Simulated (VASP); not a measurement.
# MnPSe3: cell size against the level of theory, part 2 of 4

Wanted: equilibrium cells of MnPSe3 at many levels, with their cost. The start is a computed cell from the Materials Project.

VASP 6.6.1, plane waves and PAW; the level of theory is named at each step.

Still holding for the runs below: The magnetic state follows from one typed start and may not be the lowest. Experiment finds antiferromagnetic order in this phase (below 70 K, arxiv:2406.05319), so this ferromagnetic run describes another state. The k-mesh is coarse for a metal.

So far: Set-up; Relaxation with LDA.

### 2. Relaxation with LDA (continued)

Level of this step: LDA, spin-polarised from a ferromagnetic start; plane waves and PAW (Mn_pv, P, Se) (VASP).

Step by step (22 of 26):

```
step  energy less that of the first step (eV)  largest force (eV/Å)  pressure (GPa)  volume (Å³)
   1                                   0.0000                0.5695           -3.32       244.92
   2                                  -0.2997                0.9563            0.34       227.35
   3                                  -0.3066                1.0274            1.23       224.48
   5                                  -0.6576                1.1248           -1.24       213.53
   6                                  -0.9739                1.6465           -1.41       202.80
   7                                  -0.1275                3.0228            9.66       182.30
   8                                  -1.0134                1.8867           -0.39       199.38
   9                                  -1.1237                0.3911            1.92       193.58
  11                                  -1.1822                0.2237           -0.13       197.93
  12                                  -1.1899                0.1949           -0.91       199.74
  13                                  -1.2169                0.0830           -0.47       198.66
  14                                  -1.2293                0.1012            0.02       197.51
  15                                  -1.2297                0.1272            0.11       197.27
  16                                  -1.2359                0.1056           -0.17       197.35
  18                                  -1.2434                0.1658           -0.39       196.69
  19                                  -1.2550                0.1817           -0.10       194.46
  20                                  -1.2646                0.2135            0.52       190.00
  21                                  -1.2702                0.1015            0.15       189.77
  22                                  -1.2714                0.0986           -0.07       189.63
  24                                  -1.2753                0.0121            0.09       188.99
  25                                  -1.2753                0.0133            0.12       188.95
  26                                  -1.2754                0.0099           -0.08       189.29
```

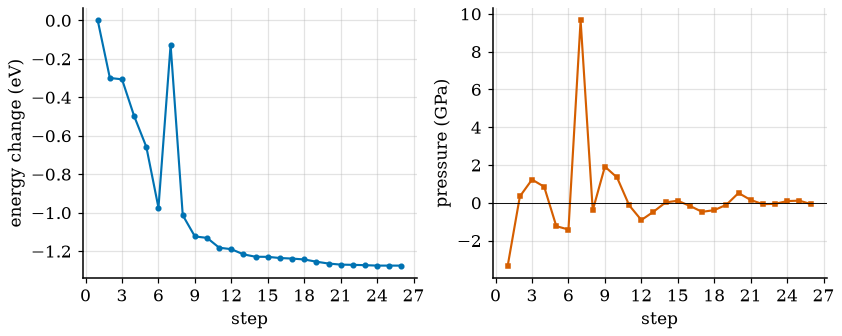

Energy and pressure along the relaxation.

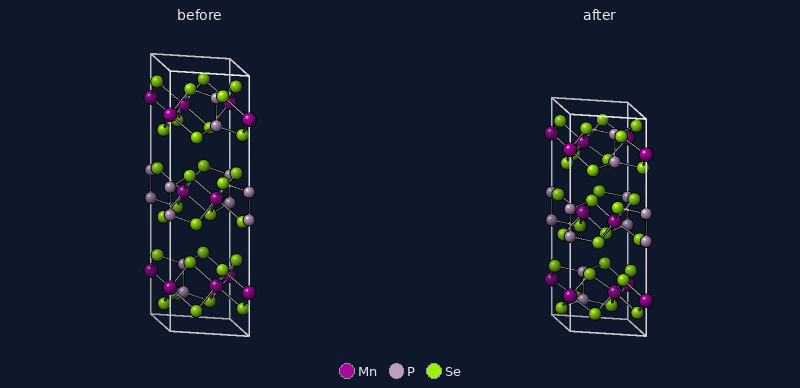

Before and after, at one scale.

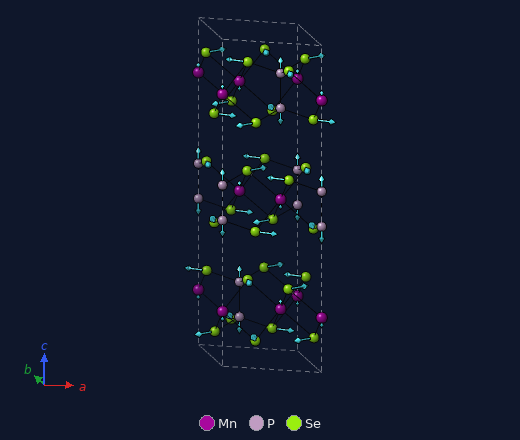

Displacements in the relaxation, exaggerated, measured against the changing cell; the longest in the cell stands for 0.27 Å. Some periodic images of atoms are drawn too.

```
     cell as run  before  after   change
           a (Å)   7.832  6.768  -13.6 %
           b (Å)   7.832  6.768  -13.6 %
           c (Å)   7.832  6.768  -13.6 %
           α (°)   48.23  54.15  +12.3 %
           β (°)   48.23  54.15  +12.3 %
           γ (°)   48.23  54.15  +12.3 %
volume (Å³/atom)   24.49  18.93  -22.7 %
```

The atoms that moved most (Å, as changes of fractional coordinates times the final cell):

```
atom      dx      dy      dz  length
 Se5  -0.100   0.253  -0.006   0.272
 Se8   0.100  -0.253   0.006   0.272
 Se6  -0.169  -0.213  -0.006   0.272
 Se9   0.169   0.213   0.006   0.272
 Se7   0.269  -0.040  -0.006   0.272
Se10  -0.269   0.040   0.006   0.272
  P4   0.000   0.000  -0.179   0.179
  P3   0.000   0.000   0.179   0.179
```

Final coordinates:

```xyz
10
Lattice="3.0807 1.7786 5.7577 -3.0807 1.7786 5.7577 0.0000 -3.5573 5.7577" Properties=species:S:1:pos:R:3 pbc="T T T"
Mn    0.0000    0.0000   14.4546
Mn    0.0000    0.0000    2.8186
P     0.0000    0.0000    9.7412
P     0.0000    0.0000    7.5320
Se   -1.1298    2.0076    7.2111
Se   -1.1737   -1.9823    7.2111
Se    2.3035   -0.0253    7.2111
Se    1.1298   -2.0076   10.0620
Se    1.1737    1.9823   10.0620
Se   -2.3035    0.0253   10.0620
```

This step gave:

```yaml
electrons: 72
bands: 56
irreducible_k_points: 14
symmetry_operations: 6
free_energy_toten: -58.9979 eV
energy_at_zero_smearing: -58.9651 eV
fermi_energy: 5.967 eV
pressure: -0.07585 GPa
moment_of_the_cell_from_the_last_line_of_the_log: 3.224 μB
metallic: yes
scf_cycles_over_all_ionic_steps: 262
```

Spin moment in the PAW sphere by atom:

```
atom  spin moment in the PAW sphere (μB)
 Mn1                                1.64
 Mn2                                1.64
  P3                               -0.01
  P4                               -0.01
 Se5                               -0.02
 Se6                               -0.02
 Se7                               -0.02
 Se8                               -0.02
 Se9                               -0.02
Se10                               -0.02
```

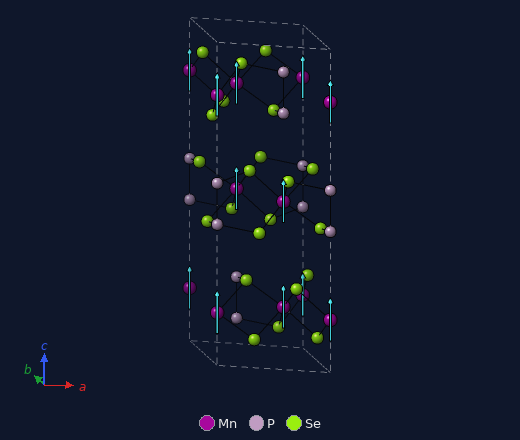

Spin moment in the PAW sphere as arrows, the longest 1.64 μB. Up and down stand for the sign. Arrows give size and sign along the axis of quantisation, drawn up and down the page. Bonds to atoms that aren't drawn are left out. Some periodic images of atoms are drawn too.

It ends with a largest force of 0.010 eV/Å and a pressure of -0.08 GPa. The conventional cell has a = 6.161 and c = 17.273 Å. The largest moment is 1.64 μB.

### 3. Relaxation with PBEsol

This step: PBEsol, spin-polarised from a ferromagnetic start; plane waves and PAW (Mn_pv, P, Se) (VASP 6.6.1).

PBEsol restores the gradient expansion of exchange and is tuned for the cells of solids.

INCAR

```
SYSTEM = MnPSe3
PREC = Accurate
ENCUT = 520
EDIFF = 1E-06
NELM = 100
ISMEAR = -1
SIGMA = 0.05
LREAL = .FALSE.
ALGO = Normal
GGA = PS
NBANDS = 56
ISPIN = 2
MAGMOM = 4 4 0 0 0 0 0 0 0 0
LASPH = .TRUE.
LMAXMIX = 4
LORBIT = 11
LWAVE = .FALSE.
LCHARG = .FALSE.
KPAR = 8
IBRION = 2
NSW = 60
ISIF = 3
EDIFFG = -0.01
```

POSCAR

```
MnPSe3
1.0
    3.1997804373      1.8473940968      6.9054975756
   -3.1997804373      1.8473940968      6.9054975756
    0.0000000000     -3.6947881936      6.9054975756
Mn P Se
2 2 6
Direct
    0.8323828600      0.8323828600      0.8323828600
    0.1676171400      0.1676171400      0.1676171400
    0.5535793900      0.5535793900      0.5535793900
    0.4464206100      0.4464206100      0.4464206100
    0.4151439300      0.7494138000      0.0889330100
    0.0889330100      0.4151439300      0.7494138000
    0.7494138000      0.0889330100      0.4151439300
    0.5848560700      0.2505862000      0.9110669900
    0.9110669900      0.5848560700      0.2505862000
    0.2505862000      0.9110669900      0.5848560700
```

KPOINTS

```
Automatic mesh
0
Gamma
4 4 4
0 0 0
```

The projector-augmented-wave data sets are Mn_pv, P and Se (PBE family, release 64).

Started as:

```console
mpirun -np 8 vasp_std
```

The log of the run:

```text
[banner, memory and clock lines left out]
running    8 mpi-ranks, on    1 nodes
 distrk:  each k-point on    1 cores,    8 groups
 distr:  one band on    1 cores,    1 groups

 POSCAR found type information on POSCAR MnP Se
 POSCAR found :  3 types and      10 ions
 [... a notice as in an earlier step ...]

 [... a notice as in an earlier step ...]

 LDA part: xc-table for (Slater+PW92), standard interpolation
 POSCAR, INCAR and KPOINTS ok, starting setup
 FFT: planning ... GRIDC
 FFT: planning ... GRID_SOFT
 FFT: planning ... GRID
 WAVECAR not read
 entering main loop
       N       E                     dE             d eps       ncg     rms          rms(c)
DAV:   1     0.549503671745E+03    0.54950E+03   -0.33608E+04  3472   0.118E+03
DAV:   2    -0.665985834056E+01   -0.55616E+03   -0.52087E+03  3432   0.280E+02
DAV:   3    -0.570750230306E+02   -0.50415E+02   -0.49263E+02  3896   0.882E+01
DAV:   4    -0.582937419396E+02   -0.12187E+01   -0.12110E+01  3672   0.140E+01
DAV:   5    -0.583119410708E+02   -0.18199E-01   -0.18191E-01  3800   0.189E+00    0.185E+01
DAV:   6    -0.583285580634E+02   -0.16617E-01   -0.21771E+01  3736   0.333E+01    0.237E+01
DAV:   7    -0.557338502606E+02    0.25947E+01   -0.94826E+00  3488   0.302E+01    0.112E+01
DAV:   8    -0.559954188432E+02   -0.26157E+00   -0.12812E+00  3696   0.496E+00    0.610E+00
DAV:   9    -0.558661152118E+02    0.12930E+00   -0.34071E-01  3768   0.462E+00    0.309E+00
DAV:  10    -0.559329313826E+02   -0.66816E-01   -0.15467E-01  3608   0.177E+00    0.111E+00
DAV:  11    -0.559336384883E+02   -0.70711E-03   -0.79150E-03  3936   0.379E-01    0.502E-01
DAV:  12    -0.559340535291E+02   -0.41504E-03   -0.13736E-03  3496   0.165E-01    0.263E-01
DAV:  13    -0.559342911133E+02   -0.23758E-03   -0.33434E-04  3808   0.108E-01    0.105E-01
DAV:  14    -0.559343456239E+02   -0.54511E-04   -0.84967E-05  3936   0.425E-02    0.321E-02
DAV:  15    -0.559343506601E+02   -0.50362E-05   -0.95393E-06  3696   0.170E-02    0.127E-02
DAV:  16    -0.559343522313E+02   -0.15712E-05   -0.19444E-06  2920   0.720E-03    0.467E-03
DAV:  17    -0.559343524734E+02   -0.24214E-06   -0.64874E-07  2176   0.489E-03
   1 F= -.55934352E+02 E0= -.55927950E+02  d E =-.559344E+02  mag=     9.9336
 curvature:   0.00 expect dE= 0.000E+00 dE for cont linesearch  0.000E+00
 trial: gam= 0.00000 g(F)=  0.392E-01 g(S)=  0.514E-01 ort = 0.000E+00 (trialstep = 0.100E+01)
 search vector abs. value=  0.906E-01
 bond charge predicted
       N       E                     dE             d eps       ncg     rms          rms(c)
DAV:   1    -0.564912909677E+02   -0.55694E+00   -0.96044E+00  3408   0.202E+01    0.704E+00
DAV:   2    -0.560912264024E+02    0.40006E+00   -0.20578E+00  3472   0.132E+01    0.634E+00
DAV:   3    -0.560118392326E+02    0.79387E-01   -0.17271E-01  3432   0.489E+00    0.140E+00
DAV:   4    -0.560028341099E+02    0.90051E-02   -0.85245E-02  3672   0.985E-01    0.830E-01
DAV:   5    -0.559994434684E+02    0.33906E-02   -0.12808E-02  3624   0.846E-01    0.566E-01
DAV:   6    -0.559989473146E+02    0.49615E-03   -0.26707E-03  3640   0.330E-01    0.226E-01
DAV:   7    -0.559987858596E+02    0.16146E-03   -0.53997E-04  3688   0.127E-01    0.790E-02
DAV:   8    -0.559988044657E+02   -0.18606E-04   -0.45887E-05  3696   0.334E-02    0.373E-02
DAV:   9    -0.559988074199E+02   -0.29542E-05   -0.11461E-05  3728   0.251E-02    0.144E-02
DAV:  10    -0.559988074937E+02   -0.73823E-07   -0.30595E-06  3456   0.676E-03
   2 F= -.55998807E+02 E0= -.55982972E+02  d E =-.644550E-01  mag=     9.7389
[... from here on, the cycles between the ionic steps are left out ...]
   3 F= -.56021890E+02 E0= -.55998797E+02  d E =-.875376E-01  mag=     9.0975
   4 F= -.56058011E+02 E0= -.56036352E+02  d E =-.361210E-01  mag=     8.9485
   5 F= -.56105249E+02 E0= -.56086558E+02  d E =-.833584E-01  mag=     8.8744
   6 F= -.56126480E+02 E0= -.56107631E+02  d E =-.212319E-01  mag=     8.8766
   7 F= -.56129618E+02 E0= -.56110624E+02  d E =-.243691E-01  mag=     8.8783
   8 F= -.56129617E+02 E0= -.56110614E+02  d E =-.243686E-01  mag=     8.8784
   9 F= -.56130270E+02 E0= -.56111287E+02  d E =-.653341E-03  mag=     8.8782
  10 F= -.56130812E+02 E0= -.56111870E+02  d E =-.119439E-02  mag=     8.8779
  11 F= -.56131359E+02 E0= -.56112487E+02  d E =-.547107E-03  mag=     8.8778
  12 F= -.56131950E+02 E0= -.56113262E+02  d E =-.113872E-02  mag=     8.8774
  13 F= -.56132182E+02 E0= -.56113531E+02  d E =-.231384E-03  mag=     8.8771
  14 F= -.56132627E+02 E0= -.56114077E+02  d E =-.676380E-03  mag=     8.8765
  15 F= -.56132375E+02 E0= -.56114003E+02  d E =-.424455E-03  mag=     8.8755
  16 F= -.56132710E+02 E0= -.56114223E+02  d E =-.759398E-03  mag=     8.8761
  17 F= -.56132846E+02 E0= -.56114372E+02  d E =-.136851E-03  mag=     8.8761
  18 F= -.56133196E+02 E0= -.56114755E+02  d E =-.486268E-03  mag=     8.8761
  19 F= -.56133583E+02 E0= -.56115210E+02  d E =-.873085E-03  mag=     8.8760
  20 F= -.56133621E+02 E0= -.56115279E+02  d E =-.911719E-03  mag=     8.8759
  21 F= -.56133894E+02 E0= -.56115543E+02  d E =-.272730E-03  mag=     8.8760
  22 F= -.56134459E+02 E0= -.56116081E+02  d E =-.837739E-03  mag=     8.8763
  23 F= -.56134414E+02 E0= -.56115982E+02  d E =-.793123E-03  mag=     8.8770
  24 F= -.56134639E+02 E0= -.56116232E+02  d E =-.101762E-02  mag=     8.8766
 curvature:  -5.87 expect dE=-0.249E-02 dE for cont linesearch -0.342E-06
 trial: gam= 0.65305 g(F)=  0.342E-03 g(S)=  0.824E-04 ort =-0.120E-04 (trialstep = 0.992E+00)
 search vector abs. value=  0.146E-02
 bond charge predicted
       N       E                     dE             d eps       ncg     rms          rms(c)
DAV:   1    -0.561344639469E+02    0.17455E-03   -0.89678E-02  3696   0.238E+00    0.259E-01
DAV:   2    -0.561350982381E+02   -0.63429E-03   -0.12931E-02  3496   0.687E-01    0.186E-01
DAV:   3    -0.561349462322E+02    0.15201E-03   -0.83873E-04  3576   0.259E-01    0.120E-01
DAV:   4    -0.561348404452E+02    0.10579E-03   -0.14373E-04  3856   0.665E-02    0.503E-02
DAV:   5    -0.561348070859E+02    0.33359E-04   -0.71598E-05  4016   0.509E-02    0.207E-02
DAV:   6    -0.561348056336E+02    0.14523E-05   -0.15576E-05  3624   0.303E-02    0.930E-03
DAV:   7    -0.561348056754E+02   -0.41769E-07   -0.17951E-06  2640   0.961E-03
  25 F= -.56134806E+02 E0= -.56116420E+02  d E =-.166713E-03  mag=     8.8769
 trial-energy change:   -0.000167  1 .order   -0.000175   -0.000413    0.000063
 step:   0.8479(harm=  0.8604)  dis= 0.00205  next Energy=   -56.134810 (dE=-0.171E-03)
 reached required accuracy - stopping structural energy minimisation
```

Elapsed: 19 min, on 8 MPI ranks of Intel Xeon 6975P-C (Granite Rapids), shared host; peak memory 7.5 GiB; 2.6 h of CPU time.

OUTCAR, selected parts (step 3):

```text
The static configuration has the point symmetry S_6 .

 Found     14 irreducible k-points:

   NELECT =      72.0000    total number of electrons

 E-fermi :   4.6148

 spin component 1
 k-point     1 :       0.0000    0.0000    0.0000
  band No.  band energies     occupation
    ...
     35       2.5111      1.00000
     36       3.2241      1.00000
     37       3.2241      1.00000
     38       4.1270      0.99994
     39       4.1270      0.99994
     40       4.6892      0.18419
     41       4.6892      0.18419
     42       5.6135      0.00000
     43       5.7119      0.00000
     44       6.6038      0.00000
    ...

 k-point     2 :       0.2500    0.0000   -0.0000
  band No.  band energies     occupation
    ...
     37       2.9509      1.00000
     38       3.9293      1.00000
     39       4.1106      0.99996
     40       4.3023      0.99807
     41       4.5953      0.59654
     42       6.0722      0.00000
     43       6.2178      0.00000
     44       6.6244      0.00000
     45       6.9147      0.00000
     46       6.9959      0.00000
    ...

 k-point     3 :       0.5000    0.0000   -0.0000
  band No.  band energies     occupation
    ...
     37       3.0350      1.00000
     38       3.6893      1.00000
     39       4.0831      0.99998
     40       4.3898      0.98901
     41       4.5754      0.68737
     42       5.8722      0.00000
     43       6.1755      0.00000
     44       6.2662      0.00000
     45       6.8893      0.00000
     46       7.2768      0.00000
    ...

 k-point     4 :       0.2500    0.2500   -0.0000
  band No.  band energies     occupation
    ...
     37       2.9605      1.00000
     38       3.8983      1.00000
     39       4.1782      0.99984
     40       4.2569      0.99922
     41       4.4665      0.95101
     42       6.1879      0.00000
     43       6.1992      0.00000
     44       6.5966      0.00000
     45       7.0054      0.00000
     46       7.1466      0.00000
    ...

  Total       -0.0191678     -0.0191678      0.0081890      0.0000000      0.0000000      0.0000000
  in kB       -0.1374999     -0.1374999      0.0587433      0.0000000      0.0000000      0.0000000
  external PRESSURE =      -0.0720855 kB  Pullay stress =       0.0000000 kB

  energy-cutoff  :      520.00
  volume of cell :      223.35
      direct lattice vectors                 reciprocal lattice vectors
     3.113699137  1.797694966  6.650245284     0.160580707  0.092711311  0.050123464
    -3.113699077  1.797695069  6.650245284    -0.160580704  0.092711316  0.050123464
    -0.000000059 -3.595390035  6.650245284    -0.000000003 -0.185422627  0.050123464

 POSITION                                       TOTAL-FORCE (eV/Angst)
 -----------------------------------------------------------------------------------
     -0.00000      0.00000     16.62656        -0.000000      0.000000     -0.005683
     -0.00000      0.00000      3.32418        -0.000000     -0.000000      0.005683
     -0.00000     -0.00000     11.08742        -0.000000     -0.000000      0.006740
     -0.00000      0.00000      8.86331        -0.000000      0.000000     -0.006740
     -1.07907      1.86862      8.31890        -0.000988     -0.004678      0.000570
     -1.07874     -1.86881      8.31890         0.004546      0.001484      0.000570
      2.15780      0.00019      8.31890        -0.003558      0.003195      0.000570
      1.07907     -1.86862     11.63184         0.000988      0.004678     -0.000570
      1.07874      1.86881     11.63184        -0.004546     -0.001484     -0.000570
     -2.15780     -0.00019     11.63184         0.003558     -0.003195     -0.000570
 -----------------------------------------------------------------------------------
    total drift:                               -0.000000      0.000000     -0.000000

  FREE ENERGIE OF THE ION-ELECTRON SYSTEM (eV)
  ---------------------------------------------------
  free  energy   TOTEN  =       -56.1348056754 eV

  energy  without entropy=      -56.0980350302  energy(sigma->0) =      -56.11642035

 total charge
# of ion       s       p       d       tot
------------------------------------------
    1        0.245   6.208   4.972  11.425
    2        0.245   6.208   4.972  11.425
    3        1.028   1.370   0.000   2.398
    4        1.028   1.370   0.000   2.398
    5        1.484   2.300   0.051   3.835
    6        1.484   2.300   0.051   3.835
    7        1.484   2.300   0.051   3.835
    8        1.484   2.300   0.051   3.835
    9        1.484   2.300   0.051   3.835
   10        1.484   2.300   0.051   3.835
--------------------------------------------------
tot         11.453  28.955  10.251  50.658

 magnetization (x)
# of ion       s       p       d       tot
------------------------------------------
    1        0.032   0.030   3.892   3.954
    2        0.032   0.030   3.892   3.954
    3       -0.005   0.024   0.000   0.019
    4       -0.005   0.024   0.000   0.019
    5        0.009   0.016   0.006   0.030
    6        0.009   0.016   0.006   0.030
    7        0.009   0.016   0.006   0.030
    8        0.009   0.016   0.006   0.030
    9        0.009   0.016   0.006   0.030
   10        0.009   0.016   0.006   0.030
--------------------------------------------------
tot          0.106   0.202   7.820   8.128

[... 8 parts as in an earlier step ...]

[... 9 further parts left out ...]
```

The bonds form layers, held to each other by dispersion, which PBEsol lacks, so the spacing between them is unreliable. The PAW data sets were made with PBE, which is usual practice but a small mismatch for other functionals.

(Part 2 of 4 ends here.)

[Lines on the potential files, build, host, timing and source positions are cut from VASP's logs without a mark.]

[Logs are printed without paths, hosts, clocks, repeated set-up lines and the standing remarks that a program may print on its own settings, such as how far it seeks lower states.]

[Hosts, paths, dates, database ids (printed as entryN), source tags and the programs' standing remarks are cut or masked in the printed files.]

[A measured line is paired with the nearest computed mode of its activity, which favours agreement.]

[In band tables of VASP the shares of atoms and orbitals are scaled to a sum of 1 inside the atoms' spheres.]
